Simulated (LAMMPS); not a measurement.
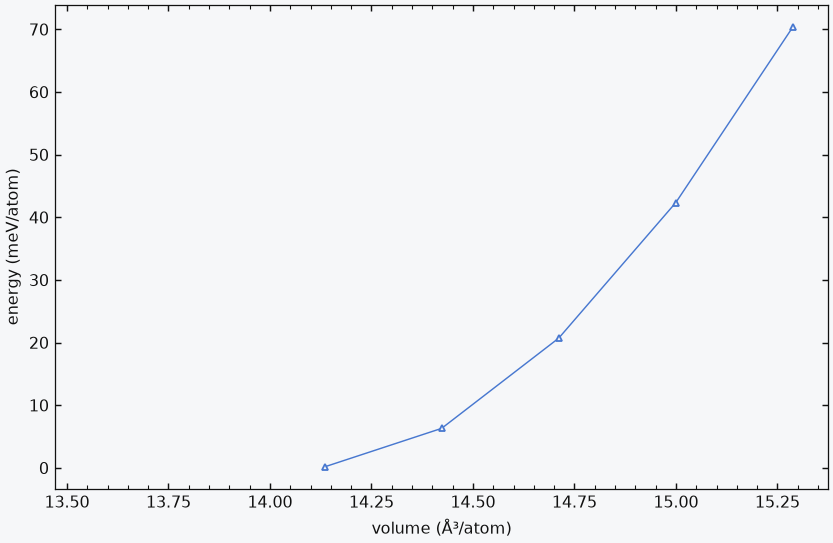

The picture above shows the energy against volume for FePt₃, space group Pm-3m (No. 221).

Structure:
```xyz
4
Lattice="3.8640 0.0000 0.0000 0.0000 3.8640 0.0000 0.0000 0.0000 3.8640" Properties=species:S:1:pos:R:3 pbc="T T T"
Pt    1.9320    1.9320    0.0000
Pt    1.9320    0.0000    1.9320
Pt    0.0000    1.9320    1.9320
Fe    0.0000    0.0000    0.0000
```

Method: interatomic potential or force field; energies at scaled volumes of the given cell, shape and fractions fixed unless a setting frees them, counted from the fit's minimum, third-order Birch-Murnaghan fit (LAMMPS 22 Jul 2025 update 4).

method MEAM; potentials library.meam.

The points at volume 13.56 Å³/atom and 13.85 Å³/atom are left out of the plot. What values does the calculation give there?

| volume (Å³/atom) | energy (meV/atom) |
| --- | --- |
| 13.56 | 17.13 |
| 13.85 | 3.35 |

Caveats: cross terms by mixing rule.

Cost: the LAMMPS run behind this took 0.09 s of wall time on one thread of Arm Neoverse V1. Command: `lmp -in in.lammps -log none -nocite`. The host was shared, so the time is rough.
